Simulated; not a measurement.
System: FeGe₂, space group I4/mcm (No. 140).

The given structure:
```cif
data_structure
_symmetry_space_group_name_H-M 'P 1'
_symmetry_Int_Tables_number 1
_cell_length_a 4.8505
_cell_length_b 4.8505
_cell_length_c 4.8505
_cell_angle_alpha 104.799
_cell_angle_beta 104.799
_cell_angle_gamma 119.285
_cell_volume 85.89
loop_
_atom_site_label
_atom_site_type_symbol
_atom_site_fract_x
_atom_site_fract_y
_atom_site_fract_z
_atom_site_occupancy
Ge1 Ge 0.84511 0.34511 0.19021 1
Ge2 Ge 0.65489 0.84511 0.50000 1
Ge3 Ge 0.34511 0.15489 0.50000 1
Ge4 Ge 0.15489 0.65489 0.80979 1
Fe1 Fe 0.25000 0.25000 0.00000 1
Fe2 Fe 0.75000 0.75000 0.00000 1
```

How it was computed, with an electronic-structure code: all-electron LAPW DFT, collinear spins; energies at scaled volumes of the given cell, shape and fractions fixed, counted from the fit's minimum, third-order Birch-Murnaghan fit. Level: PBEsol, collinear spin.

```
         setting                                   value
          k mesh                                   7×7×7
     occupations                             Fermi–Dirac
  smearing width                                 0.05 eV
      potentials  all electron LAPW, scalar relativistic
program settings               basis error eV/atom 0.001
```

What does the calculation give for the energy and pressure against volume? The volume takes the values 13.46, 13.74, 14.03, 14.31, 14.60, 14.89, 15.17 Å³/atom.

A third-order Birch–Murnaghan fit gives V0 = 13.74 Å³/atom, B0 = 148 GPa and B′ = 5.8. The energy is 2.79 meV/atom at volume 13.46 Å³/atom and 55.17 meV/atom at 15.17 Å³/atom; the lowest computed point is at volume 13.74 Å³/atom (0.00 meV/atom), and no other minimum shows. The pressure falls from 3.24 GPa at volume 13.46 Å³/atom to −11.01 GPa at 15.17 Å³/atom, and changes sign near 13.74 Å³/atom.

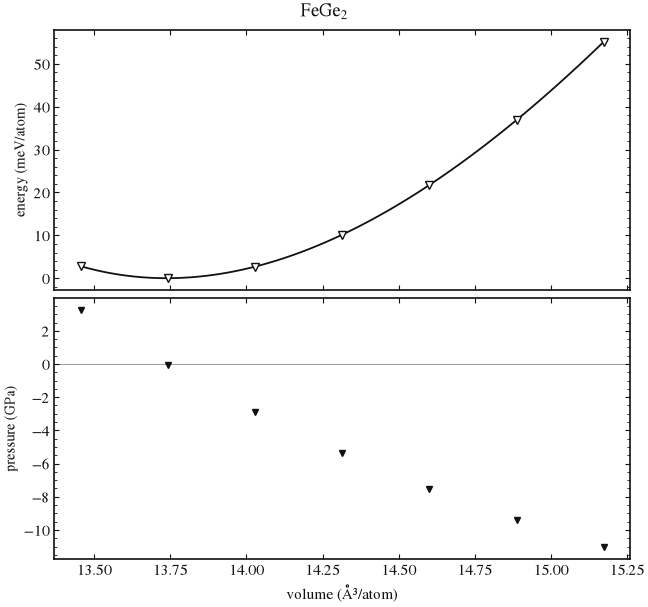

Caveats: shape and atomic fractions are frozen while scaling, which makes layered, chain and framework solids too stiff.

Cost: the PBEsol equation of state behind this (6 atoms in its input) took 6.1 min on 4 threads of Arm Neoverse V2. The host was shared, so the time is rough. The program was a development build.
